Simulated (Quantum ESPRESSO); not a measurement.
# Infrared lines of K₂Te

K₂Te (space group Fm3̄m, No. 225), with a = 7.873 Å. The modes were computed with LDA in Quantum ESPRESSO (a plane-wave cutoff of 544 eV and 6 × 6 × 6 k-points), at the computed lattice constants. Each line is drawn with a width of 4 cm⁻¹, chosen for the plot; the lines are those of transverse modes, and the longitudinal ones of polar modes lie higher.

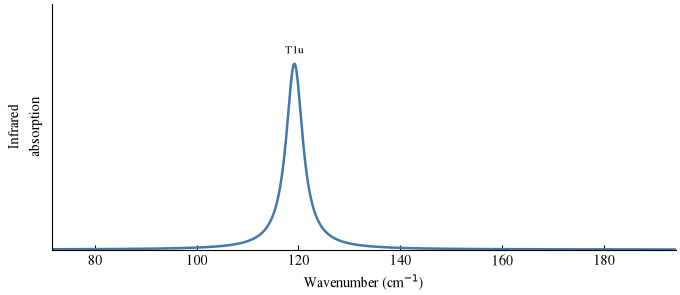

## Questions

1. At which wavenumber is the strongest infrared line?
2. How many lines does the infrared spectrum show, counting those above 3 % of the strongest?

## Answers

1. 119.2 cm⁻¹.
2. One, although there are 6 optical modes at the zone centre.

Measured cost of this study's runs, whether or not they are used above (LDA, K2Te, 3 atoms, k-mesh 6×6×6, cutoff 40 Ry), on shared hosts:

| program | run | hardware | wall time |
| --- | --- | --- | --- |
| Quantum ESPRESSO's pw.x | SCF | 4 MPI ranks of Arm Neoverse V2 | 15 s |
| Quantum ESPRESSO's ph.x | phonons by linear response | 4 MPI ranks of Arm Neoverse V2 | 2.8 min |
| Quantum ESPRESSO's dynmat.x | zone-centre modes, IR and Raman | 1 thread of Arm Neoverse V2 | 0.47 s |

Each time is that of one step. Some steps read the files of earlier runs, which need not all be listed here.

[This study's Quantum ESPRESSO runs used version 7.5.]
